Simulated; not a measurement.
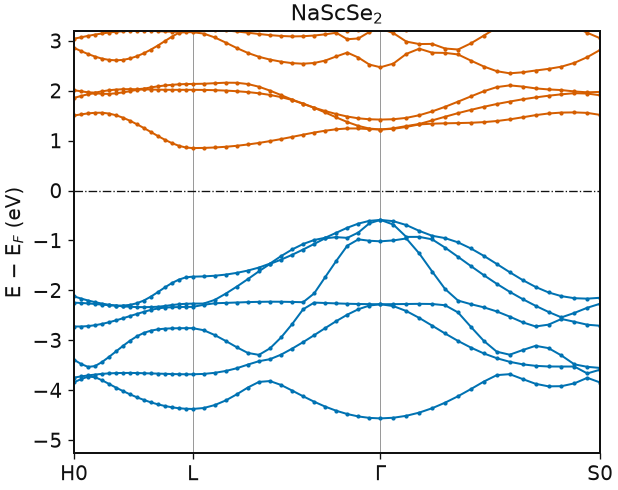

Band structure. Energies are counted from the Fermi level.

System: NaScSe2, space group R-3m, 4 atoms in the cell, a database entry, rescaled.

```yaml
crystal:
  lattice:
    - [1.97688, 3.42406, 0.00000]
    - [-1.97688, 3.42406, 0.00000]
    - [0.00000, -2.28270, 6.96372]
  atoms:
    - { symbol: Na, position: [0.00000, 0.00000, 0.00000] }
    - { symbol: Sc, position: [0.50000, 0.50000, 0.50000] }
    - { symbol: Se, position: [0.23958, 0.23958, 0.71874] }
    - { symbol: Se, position: [0.76042, 0.76042, 0.28126] }
```

Computed with an electronic-structure code: DFT with LDA, PAW plane waves, no spin polarisation, 8×8×4 k mesh, 420 eV cutoff.

Is there a gap? Give its size, its kind and where the band edges lie.

Answer. The bands leave a gap. The gap along this path is 1.44 eV and indirect, from the valence-band top at Γ to the conduction-band bottom at L; the smallest direct gap is 1.81 eV, at Γ. Points of the k mesh off the path narrow it to 1.18 eV.

How many bands meet at the valence-band top?

Answer. Two bands meet at the valence-band top at Γ: it is doubly degenerate (spin aside).

How much do the top valence band and the lowest conduction band disperse along the path?

Answer. The top valence band spans 1.7 eV and the lowest conduction band 0.7 eV.

The atoms aren't at rest in this cell (largest force 0.3 eV/Å), so the relaxed material can differ.

Cost: the run behind this (4 atoms in its input) took 41 s (wall time) on one thread (processor not recorded). The program was a development build.
